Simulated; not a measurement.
## AgCl (Fm-3m): V_Cl, q = 0

Aim: the structure, spin and electronic states of V_Cl in AgCl (Fm-3m) with charge 0. The model is a cell of 54 host atoms with 1 Cl taken out.

Program: an electronic-structure code. Level of theory: plane-wave PAW DFT, r2SCAN; relaxation and single points of a defect supercell. Results are calculated unless marked as measured.

**1. Set-up**

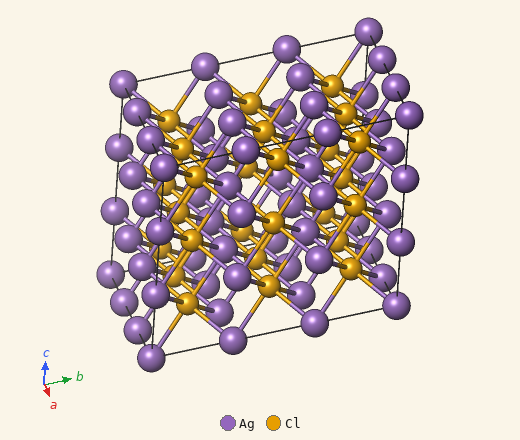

Start, viewed slightly off an axis; silver purple, chlorine orange. Bonds to atoms that aren't drawn are left out. Some periodic images of atoms are drawn too.

The cell holds 53 atoms: 27 Ag and 26 Cl. Cell: a = 11.763 Å, b = 11.763 Å, c = 11.763 Å, α = 60.0°, β = 60.0°, γ = 60.0°. It derives from AgCl (space group Fm-3m). Nearest the centre at fractional (0.500, 0.500, 0.500): Ag46 at 2.77 Å, Ag50 at 2.77 Å, Ag34 at 2.77 Å, Ag28 at 2.77 Å, Ag44 at 2.77 Å, Ag32 at 2.77 Å, Cl10 at 3.92 Å, Cl22 at 3.92 Å.

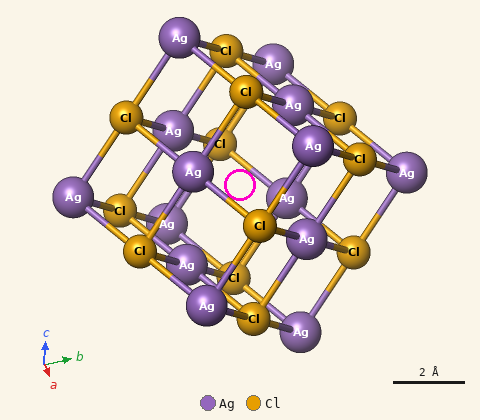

The atoms within 5 Å of the centre. A ring marks the centre wherever it is empty.

Coordinates:

```xyz
53
Lattice="0.0000 8.3180 8.3180 8.3180 0.0000 8.3180 8.3180 8.3180 0.0000" Properties=species:S:1:pos:R:3 pbc="T T T"
Ag    0.0000    0.0000    0.0000
Cl    2.7727    2.7727    2.7727
Ag    2.7727    2.7727    0.0000
Cl    5.5453    5.5453    2.7727
Ag    5.5453    5.5453    0.0000
Cl    8.3180    8.3180    2.7727
Ag    2.7727    0.0000    2.7727
Cl    5.5453    2.7727    5.5453
Ag    5.5453    2.7727    2.7727
Cl    8.3180    5.5453    5.5453
Ag    8.3180    5.5453    2.7727
Cl   11.0907    8.3180    5.5453
Ag    5.5453    0.0000    5.5453
Cl    8.3180    2.7727    8.3180
Ag    8.3180    2.7727    5.5453
Cl   11.0907    5.5453    8.3180
Ag   11.0907    5.5453    5.5453
Cl   13.8633    8.3180    8.3180
Ag    0.0000    2.7727    2.7727
Cl    2.7727    5.5453    5.5453
Ag    2.7727    5.5453    2.7727
Cl    5.5453    8.3180    5.5453
Ag    5.5453    8.3180    2.7727
Cl    8.3180   11.0907    5.5453
Ag    2.7727    2.7727    5.5453
Cl    5.5453    5.5453    8.3180
Ag    5.5453    5.5453    5.5453
Ag    8.3180    8.3180    5.5453
Cl   11.0907   11.0907    8.3180
Ag    5.5453    2.7727    8.3180
Cl    8.3180    5.5453   11.0907
Ag    8.3180    5.5453    8.3180
Cl   11.0907    8.3180   11.0907
Ag   11.0907    8.3180    8.3180
Cl   13.8633   11.0907   11.0907
Ag    0.0000    5.5453    5.5453
Cl    2.7727    8.3180    8.3180
Ag    2.7727    8.3180    5.5453
Cl    5.5453   11.0907    8.3180
Ag    5.5453   11.0907    5.5453
Cl    8.3180   13.8633    8.3180
Ag    2.7727    5.5453    8.3180
Cl    5.5453    8.3180   11.0907
Ag    5.5453    8.3180    8.3180
Cl    8.3180   11.0907   11.0907
Ag    8.3180   11.0907    8.3180
Cl   11.0907   13.8633   11.0907
Ag    5.5453    5.5453   11.0907
Cl    8.3180    8.3180   13.8633
Ag    8.3180    8.3180   11.0907
Cl   11.0907   11.0907   13.8633
Ag   11.0907   11.0907   11.0907
Cl   13.8633   13.8633   13.8633
```

The host's dielectric constants go in as inputs: 5.33 for the electrons alone, 16.41 with the ions, computed on the host (DFPT, PBEsol, on the r2SCAN cell), and a cell off the functional's own equilibrium shifts the ionic part.

The cell's shortest repeat is 11.8 Å.

The run is spin-polarised, with the moment locked to 1 μB.

**2. Relaxing the atoms, r2SCAN**

Random displacements of about 0.05 Å break the site symmetry at the start, so that the relaxation can reach a distorted minimum if there is one. Forces are taken at one point at (¼, ¼, ¼). The electron count is odd, so at least one spin is unpaired; this run locks the moment at 1 μB.

Input file q0_M1.relax/input.yaml:

```yaml
crystal:
  lattice:
    - [0.0, 2.772663, 2.772663]
    - [2.772663, 0.0, 2.772663]
    - [2.772663, 2.772663, 0.0]
  atoms:
    - { symbol: Ag, position: [0.0, 0.0, 0.0] }
    - { symbol: Cl, position: [0.5, 0.5, 0.5] }
  supercell: [3, 3, 3]
  defects: [{ vacancy: 27 }]
basis:
  ecutwfc: 500
  xc_grid: 2
hamiltonian:
  xc: r2scan
  pseudopotentials: { kind: paw, paw: { folder: soft_1 } }
kpoints:
  mp_grid: { grid: [1, 1, 1], shift: [0.25, 0.25, 0.25] }
magnetization:
  spin_polarized: true
  initial_magnetization: 1
  spin_locking: { lock_magnetization: hard }
scf:
  occupations: { method: fixed }
  max_iter: 60
output:
  forces: true
  charged_corrections: { epsilon: 5.33, static_epsilon: 16.41 }
relax:
  f_tol: 0.02
  max_steps: 80
  random_displacement: { amplitude: 0.05, seed: 5566 }
checkpoint:
  write: "../q0_M1.relax.run"
  compress: false
  write_wavefunctions: true
  write_every: 100000
```

Started as:

```console
$ dft run input.yaml --threads 4 --pin off --max-ram 15073MiB --backend cpu --events-out ev --progress --plain --runs-dir out
```

Numbers of over 12 decimals in the logs are rounded to 6 here.

The log of the run:

```text
[... repeated set-up lines and file paths are left out, and long positions are rounded to six places ...]
Warning: This run holds its total moment fixed (magnetization.spin_locking.lock_magnetization: hard) and mixes its density by anderson or broyden (scf.mixing.algorithm, typed or taken by auto). [...]
Engine: dft, aarch64-unknown-linux-gnu
Pseudopotentials: kind: paw
Pseudopotential: Ag, paw, valence charge 19, recommended cutoff 500 eV (meta_gga), soft_1/Ag.paw
Pseudopotential: Cl, paw, valence charge 7, recommended cutoff 500 eV (meta_gga), soft_1/Cl.paw
Functional definition: r2SCAN
  parameter k0 = 0.174
  parameter k1 = 0.065
  parameter a1 = 4.9479
  exchange = r2scan_x(k0 = k0, k1 = k1, a1 = a1)
  correlation = r2scan_c
Crystal: 53 atoms, lattice volume = 1151.026 Å³
Basis set: ecut = 500 eV, 29123 PW (Γ), exchange–correlation on 180×180×180 points (8 copies of the dense FFT grid, shifted against one another)
Bands: 418, of which v1, the nominal top of the filled ones, is band 348 counted from 1 (347 counted from 0)
Symmetry: 1 space group operations
k-points: 1
Non-local potential: Ag, projectors of the file, l = 0: 3, l = 1: 2, l = 2: 2, l = 3: 1
Non-local potential: Cl, projectors of the file, l = 0: 2, l = 1: 2, l = 2: 1
PAW form: soft (Blöchl's): semilocal exchange-correlation on the pseudo side does not see the compensation charge
PAW frozen core: Ag, regenerated for the run's functional (the file was generated under x = pbe(κ = 0.804, μ = 0.219515), c = pbe(β = 0.066725))
PAW frozen core: Cl, regenerated for the run's functional (the file was generated under x = pbe(κ = 0.804, μ = 0.219515), c = pbe(β = 0.066725))
PAW one-centre angular grid: Ag, 590 points (default); XC on 160 Gauss nodes
PAW one-centre angular grid: Cl, 302 points (default); XC on 160 Gauss nodes
Initial density: superposition of atomic densities (chi_scale 0.1, normalization cell, long waves kept (reshape's long-wave potential 0.23 eV rms))
Starting moments: Σ|m| = 1 μB on 53 of 53 sites
Initial wavefunctions: pseudopotential atomic-orbital guess
Functional: x = r2scan, c = r2scan; τ floored in thin density (d = 2e-4 eV/Å³)
SCF iter   1: F=—  HF=-233527.111831 eV  |F-HF|=—  |Δ(HF+E_count)|=         —  Δρ=3.11e-2 (↑3.00e-2 ↓3.11e-2)  dr2=5.36e1  dr2_τ=1.72e-1  dr2_m=1.10e-2  M=1.000 μB ∫|m|=1.001 μB  β_m=1.20  ethr=3.10e-3  ⟨swp⟩=5.0  Hψ=2238  notcnv=0  defer=132
preconditioner: auto → Resta (q_TF=auto, 2.508 Å⁻¹)  ε∞=5.6  [insulator: Δε(μ)=1.393 eV  Ē_g=11.158 eV  n_scr=330 (ndim 8)  ℏωp=24.0 eV  f_vac=0.023  ε∞_Penn≈5.6]
spin=Collinear: Resta preconditioning applied to the charge; magnetization (m = ρ↑ − ρ↓) channel mixes plain (no charge-response kernel on spin).
SCF iter   2: F=—  HF=-233514.843342 eV  |F-HF|=—  |Δ(HF+E_count)|=    1.23e1  Δρ=1.61e-2 (↑1.61e-2 ↓1.61e-2)  dr2=1.69e1  dr2_τ=1.35e-1  dr2_m=2.58e-4  M=1.000 μB ∫|m|=1.048 μB  β_m=1.20  ethr=3.10e-3  ⟨swp⟩=2.5  Hψ=1219  notcnv=0  defer=137  κ⁻¹=1.0e0(r=1)
SCF iter   3: F=—  HF=-233510.106557 eV  |F-HF|=—  |Δ(HF+E_count)|=    4.74e0  Δρ=6.07e-3 (↑6.07e-3 ↓5.99e-3)  dr2=8.43e-1  dr2_τ=9.71e-3  dr2_m=6.99e-4  M=1.000 μB ∫|m|=1.087 μB  β_m=1.20  ethr=2.43e-3  ⟨swp⟩=3.0  Hψ=1194  notcnv=0  defer=137  κ⁻¹=1.6e-2(r=2)
SCF iter   4: F=—  HF=-233510.160549 eV  |F-HF|=—  |Δ(HF+E_count)|=   5.40e-2  Δρ=3.38e-3 (↑3.29e-3 ↓3.38e-3)  dr2=2.98e-1  dr2_τ=2.20e-3  dr2_m=3.43e-4  M=1.000 μB ∫|m|=1.060 μB  β_m=1.20  ethr=1.21e-4  ⟨swp⟩=2.5  Hψ=1313  notcnv=0  defer=137  κ⁻¹=4.1e-3(r=3)
SCF iter   5: F=—  HF=-233510.188984 eV  |F-HF|=—  |Δ(HF+E_count)|=   2.84e-2  Δρ=7.49e-4 (↑7.40e-4 ↓7.49e-4)  dr2=3.12e-2  dr2_τ=1.79e-4  dr2_m=2.30e-4  M=1.000 μB ∫|m|=1.072 μB  β_m=1.20  ethr=4.29e-5  ⟨swp⟩=3.0  Hψ=1386  notcnv=0  defer=137  κ⁻¹=2.2e-4(r=4)
SCF iter   6: F=—  HF=-233510.188542 eV  |F-HF|=—  |Δ(HF+E_count)|=   4.42e-4  Δρ=3.93e-4 (↑3.93e-4 ↓3.84e-4)  dr2=7.82e-3  dr2_τ=9.09e-5  dr2_m=1.69e-4  M=1.000 μB ∫|m|=1.077 μB  β_m=1.20  ethr=4.48e-6  ⟨swp⟩=2.0  Hψ=952  notcnv=0  defer=137  κ⁻¹=1.4e-4(r=5)
SCF iter   7: F=—  HF=-233510.191067 eV  |F-HF|=—  |Δ(HF+E_count)|=   2.53e-3  Δρ=2.32e-4 (↑2.21e-4 ↓2.32e-4)  dr2=1.22e-3  dr2_τ=3.40e-5  dr2_m=1.22e-5  M=1.000 μB ∫|m|=1.074 μB  β_m=1.20  ethr=1.12e-6  ⟨swp⟩=2.0  Hψ=1276  notcnv=0  defer=137  κ⁻¹=1.8e-5(r=6)
SCF iter   8: F=—  HF=-233510.191701 eV  |F-HF|=—  |Δ(HF+E_count)|=   6.34e-4  Δρ=1.30e-4 (↑1.30e-4 ↓1.20e-4)  dr2=4.25e-4  dr2_τ=1.06e-5  dr2_m=3.47e-6  M=1.000 μB ∫|m|=1.071 μB  β_m=1.20  ethr=1.76e-7  ⟨swp⟩=2.0  Hψ=1186  notcnv=0  defer=137  κ⁻¹=4.6e-6(r=7)
SCF iter   9: F=—  HF=-233510.192002 eV  |F-HF|=—  |Δ(HF+E_count)|=   3.00e-4  Δρ=3.23e-5 (↑3.23e-5 ↓2.69e-5)  dr2=2.50e-5  dr2_τ=8.72e-7  dr2_m=2.85e-6  M=1.000 μB ∫|m|=1.072 μB  β_m=1.20  ethr=6.12e-8  ⟨swp⟩=2.0  Hψ=1138  notcnv=0  defer=137  κ⁻¹=1.0e-6(r=8)
SCF iter  10: F=—  HF=-233510.192009 eV  |F-HF|=—  |Δ(HF+E_count)|=   7.15e-6  Δρ=1.60e-5 (↑1.60e-5 ↓1.55e-5)  dr2=7.34e-6  dr2_τ=2.94e-7  dr2_m=1.40e-7  M=1.000 μB ∫|m|=1.072 μB  β_m=1.20  ethr=1.44e-9  ⟨swp⟩=4.0  Hψ=2151  notcnv=0  κ⁻¹=2.6e-7(r=8)
SCF iter  11: F=-233510.192007 eV  HF=-233510.192007 eV  |F-HF|=5.05e-8  |Δ(HF+E_count)|=   1.48e-6  Δρ=1.07e-5 (↑1.05e-5 ↓1.07e-5)  dr2=3.73e-6  dr2_τ=1.29e-7  dr2_m=3.16e-8  M=1.000 μB ∫|m|=1.072 μB  ethr=1.06e-9  ⟨swp⟩=3.0  Hψ=1966  notcnv=0
SCF 1 converged in 11 iterations: F = -233510.192007 eV  dr2 = 3.73e-6
  greatest PAW one-centre occupation: 1.002 electrons in one spin orbital (limit 2), on the Ag atom at site 49 (counted from 0), in its partial waves of l = 0
relax step   1: F+E_penalty+E_count = -233510.19200722 eV  Δ(F+E_penalty+E_count) = +0.000e0 eV  max|allowed force component| = 2.443e-1 eV/Å  Δτ_max = 0.0000 Å  (11 SCF iters, dr2 threshold 1.00e-5 eV, accepted)
[... the SCF cycles and remarks between the steps are left out from here to the last step ...]
relax step   2: F+E_penalty+E_count = -233510.41066738 eV  Δ(F+E_penalty+E_count) = -2.187e-1 eV  max|allowed force component| = 1.666e-1 eV/Å  Δτ_max = 0.1044 Å  (10 SCF iters, dr2 threshold 3.73e-6 eV, accepted)
relax step   3: F+E_penalty+E_count = -233510.52510265 eV  Δ(F+E_penalty+E_count) = -1.144e-1 eV  max|allowed force component| = 1.858e-1 eV/Å  Δτ_max = 0.1242 Å  (10 SCF iters, dr2 threshold 1.73e-6 eV, accepted)
relax step   4: F+E_penalty+E_count = -233510.78555003 eV  Δ(F+E_penalty+E_count) = -2.604e-1 eV  max|allowed force component| = 3.376e-1 eV/Å  Δτ_max = 0.1953 Å  (9 SCF iters, dr2 threshold 1.60e-5 eV, accepted)
relax step   5: F+E_penalty+E_count = -233511.11199650 eV  Δ(F+E_penalty+E_count) = -3.264e-1 eV  max|allowed force component| = 3.414e-1 eV/Å  Δτ_max = 0.1948 Å  (8 SCF iters, dr2 threshold 1.00e-4 eV, accepted)
relax step   6: F+E_penalty+E_count = -233511.29183096 eV  Δ(F+E_penalty+E_count) = -1.798e-1 eV  max|allowed force component| = 2.931e-1 eV/Å  Δτ_max = 0.1950 Å  (10 SCF iters, dr2 threshold 1.00e-4 eV, accepted)
relax step   7: F+E_penalty+E_count = -233511.35790307 eV  Δ(F+E_penalty+E_count) = -6.607e-2 eV  max|allowed force component| = 1.187e-2 eV/Å  Δτ_max = 0.0857 Å  (7 SCF iters, dr2 threshold 6.33e-5 eV, accepted)
iter 1 solved again at ethr=2.07e-9 eV; its pass at ethr=3.10e-3 eV (dr2=1.44e-5 eV) is discarded
SCF iter   1: F=—  HF=-233511.357903 eV  |F-HF|=—  |Δ(HF+E_count)|=         —  Δρ=1.74e-5 (↑1.74e-5 ↓1.68e-5)  dr2=1.43e-5  dr2_τ=1.22e-7  dr2_m=7.27e-8  M=1.000 μB ∫|m|=1.103 μB  β_m=1.20  ethr=2.07e-9  ⟨swp⟩=1.0  Hψ=2180  notcnv=0  defer=137
SCF iter   2: F=—  HF=-233511.357905 eV  |F-HF|=—  |Δ(HF+E_count)|=   1.53e-6  Δρ=1.26e-5 (↑1.25e-5 ↓1.26e-5)  dr2=9.02e-6  dr2_τ=6.77e-8  dr2_m=2.94e-9  M=1.000 μB ∫|m|=1.103 μB  β_m=1.20  ethr=2.06e-9  ⟨swp⟩=1.5  Hψ=705  notcnv=0  defer=137  κ⁻¹=1.0e0(r=1)
SCF iter   3: F=—  HF=-233511.357907 eV  |F-HF|=—  |Δ(HF+E_count)|=   2.30e-6  Δρ=5.34e-6 (↑4.87e-6 ↓5.34e-6)  dr2=1.89e-6  dr2_τ=1.02e-8  dr2_m=1.96e-8  M=1.000 μB ∫|m|=1.103 μB  β_m=1.20  ethr=1.30e-9  ⟨swp⟩=2.0  Hψ=1399  notcnv=0  defer=137  κ⁻¹=3.5e-2(r=2)
SCF iter   4: F=—  HF=-233511.357907 eV  |F-HF|=—  |Δ(HF+E_count)|=   1.17e-7  Δρ=2.92e-6 (↑2.92e-6 ↓2.63e-6)  dr2=4.95e-7  dr2_τ=2.67e-9  dr2_m=8.61e-9  M=1.000 μB ∫|m|=1.103 μB  β_m=1.20  ethr=2.72e-10  ⟨swp⟩=2.0  Hψ=1089  notcnv=0  defer=137  κ⁻¹=3.3e-2(r=3)
SCF iter   5: F=-233511.357907 eV  HF=-233511.357907 eV  |F-HF|=3.30e-8  |Δ(HF+E_count)|=   1.43e-8  Δρ=1.57e-6 (↑1.57e-6 ↓1.57e-6)  dr2=7.60e-8  dr2_τ=1.42e-9  dr2_m=7.41e-11  M=1.000 μB ∫|m|=1.103 μB  ethr=1.44e-11  ⟨swp⟩=2.0  Hψ=2667  notcnv=0
SCF 8 converged in 5 iterations: F = -233511.357907 eV  dr2 = 7.60e-8
relax step   8: F+E_penalty+E_count = -233511.35790715 eV  Δ(F+E_penalty+E_count) = -4.077e-6 eV  max|allowed force component| = 1.190e-2 eV/Å  Δτ_max = 0.0000 Å  (5 SCF iters, accepted)
NSCF: frozen V_eff on 1 k-points
the band table was solved once a step of the walk had ended and its energy, with any forces and stress, was formed, with the checks that follow a solve (3316 applications of the Hamiltonian). They found nothing against the state; [...]
iter 1 solved again at ethr=1.09e-11 eV; its pass at ethr=3.10e-3 eV (dr2=7.59e-8 eV) is discarded
SCF iter   1: F=—  HF=-233511.357907 eV  |F-HF|=—  |Δ(HF+E_count)|=         —  Δρ=1.57e-6 (↑1.57e-6 ↓1.57e-6)  dr2=7.60e-8  dr2_τ=1.42e-9  dr2_m=7.41e-11  M=1.000 μB ∫|m|=1.103 μB  β_m=1.20  ethr=1.09e-11  ⟨swp⟩=1.0  Hψ=2322  notcnv=0
SCF iter   2: F=-233511.357907 eV  HF=-233511.357907 eV  |F-HF|=1.75e-8  |Δ(HF+E_count)|=   2.52e-8  Δρ=1.16e-6 (↑1.16e-6 ↓1.16e-6)  dr2=4.60e-8  dr2_τ=7.21e-10  dr2_m=4.41e-12  M=1.000 μB ∫|m|=1.103 μB  ethr=1.09e-11  ⟨swp⟩=2.0  Hψ=1539  notcnv=0
SCF 9 converged in 2 iterations: F = -233511.357907 eV  dr2 = 4.60e-8
NSCF: frozen V_eff on 1 k-points
the band table was solved once a step of the walk had ended and its energy, with any forces and stress, was formed, with the checks that follow a solve (2307 applications of the Hamiltonian). They found nothing against the state; [...]
SCF converged after 2 iterations
Stability not checked: this state was not tested for a lower state beside it, because the mixer in use, unlike msr1, does not test its closes by its own steps (another_mixer; see scf.mixing.algorithm and scf.lower_state_search)
Magnetization: 1.0000 μB (348.0000 up, 347.0000 down)
Absolute magnetization: 1.1461 μB (∫|ρ↑−ρ↓|, with the PAW one-centre terms)
Spin contamination: 0.0020 ħ² per cell (⟨S²⟩ above its minimum at these occupations)
Per-site moments (μB) at R_I (Å): [(-1.4681602129712507e-5, 1.148125), (0.00311622, 1.139193), (0.00860096, 1.139145), [... 50 left out ...]
Free energy (F): -233511.357907 eV
Harris-Foulkes:  -233511.357907 eV  (|F-HF|=1.75e-8)
Internal energy: -233511.357907 eV  (E = F + TS)
E sigma→0 (E₀):  -233511.357907 eV
Fermi energy:    7.457410 (↑ 7.457410, ↓ 7.427944) eV
--- Per-component energies (eV) ---
  E_band       = -10549.754373
  E_kinetic    = 16650.100946
  E_local      = -86416.538479  (includes V_loc(G=0)·N_el)
  E_nonlocal   = 1772.027090
  E_hartree    = 40164.059710
  E_xc         = -6721.379535
  E_vxc        = -9241.510351  (∫ρ·V_xc dr)
  E_paw        = -124825.552644  (= ΣΔE_a)
  E_vpaw       = -14240.873900  (= ΣTr[D̂ρ^β])
  E_aug_tail   = 0.004750  (compensation charges beyond the density's cutoff)
  E_vtau       = 598.926093  (kinetic-family band-sum trace: ∫τ·v_τ [+ j·A + Jᵃ·Aᵃ] dr)
  E_ewald      = -74116.781913
  E_core_change = -17.297833  (= ΣΔE_core)
  E_smearing   = -0.000000  (= −TS)
  E_closure    = -0.000000  (closes the sum)
  Σ components = -233511.357907   (vs F -233511.357907, Δ=0.00e0)
--- Forces (eV/Å), atoms counted from 1 ---
  atom   1  Ag     0.00439345     0.00177973    -0.00153724
  atom   2  Cl     0.00208146    -0.00123772     0.00037697
  [... 7 atoms left out ...]
  atom  10  Cl    -0.00147307     0.00459556    -0.00187843
  [... 1 atom left out ...]
  atom  12  Cl    -0.00384811    -0.00188497     0.00225732
  [... 3 atoms left out ...]
  atom  16  Cl    -0.00586268     0.01188375     0.00368118
  [... 5 atoms left out ...]
  atom  22  Cl     0.00947859    -0.00340959    -0.00173335
  [... 5 atoms left out ...]
  atom  28  Ag     0.00185718     0.00621499    -0.00289124
  [... 3 atoms left out ...]
  atom  32  Ag     0.00461831    -0.00604655     0.01136430
  [... 1 atom left out ...]
  atom  34  Ag     0.00613043    -0.00427066    -0.00674781
  [... 9 atoms left out ...]
  atom  44  Ag    -0.00612625     0.00138611     0.00702684
  [... 1 atom left out ...]
  atom  46  Ag    -0.00264082     0.00509364    -0.00821914
  [... 3 atoms left out ...]
  atom  50  Ag    -0.00568046    -0.00639725     0.00566952
  [... 3 atoms left out ...]
  max |Σ_I F_I| component: 1.42e-2 eV/Å
--- Band table (eV) ---
  k-point 0 ↑: bands = ["-85.4363", "-85.4332", "-85.4281", "-85.4269", [... 410 left out ...] "16.2031", "16.2447", "16.2488", "16.2817"]
  k-point 0 ↓: bands = ["-85.4197", "-85.4163", "-85.4101", "-85.4087", [... 410 left out ...] "16.2095", "16.2535", "16.2575", "16.2942"]
--- Relaxed structure (8 steps of the walk, 8 accepted, 0 SCFs on fresh bases) ---
  F+E_penalty+E_count = -233511.35790715 eV   max|allowed force component| = 1.190e-2 eV/Å
  atoms:
    - { symbol: Ag, position: [0.001053, 0.000572, -0.001752] }
    - { symbol: Cl, position: [0.166757, 0.166271, 0.167039] }
    [... 7 atoms left out ...]
    - { symbol: Cl, position: [0.172737, 0.500229, 0.499406] }
    [... 1 atom left out ...]
    - { symbol: Cl, position: [0.172925, 0.498675, 0.827357] }
    [... 3 atoms left out ...]
    - { symbol: Cl, position: [0.173349, 0.827291, 0.498921] }
    [... 5 atoms left out ...]
    - { symbol: Cl, position: [0.500546, 0.173537, 0.499675] }
    [... 5 atoms left out ...]
    - { symbol: Ag, position: [0.376559, 0.376404, 0.624011] }
    [... 3 atoms left out ...]
    - { symbol: Ag, position: [0.375793, 0.624800, 0.374917] }
    [... 1 atom left out ...]
    - { symbol: Ag, position: [0.374755, 0.625935, 0.624811] }
    [... 9 atoms left out ...]
    - { symbol: Ag, position: [0.626331, 0.374599, 0.374305] }
    [... 1 atom left out ...]
    - { symbol: Ag, position: [0.625554, 0.374601, 0.624343] }
    [... 3 atoms left out ...]
    - { symbol: Ag, position: [0.623834, 0.623783, 0.375807] }
    [... 3 atoms left out ...]
```

It took 11 min on 4 threads of Arm Neoverse V2, shared host; peak memory 6.9 GiB; 45 min of CPU time.

(Continued in part 2 of 2.)

[Logs are printed without paths, hosts, clocks, repeated set-up lines and the standing remarks that a program may print on its own settings, such as how far it seeks lower states.]

[Hosts, paths, dates, database ids (printed as entryN), source tags and the programs' standing remarks are cut or masked in the printed files.]

[A defect's name tells the site on which it was built; relaxed atoms can leave that site.]

[For some hosts the program warned that the k-mesh of the response run may be too coarse for force constants and the static dielectric constant; such warnings are not shown here.]
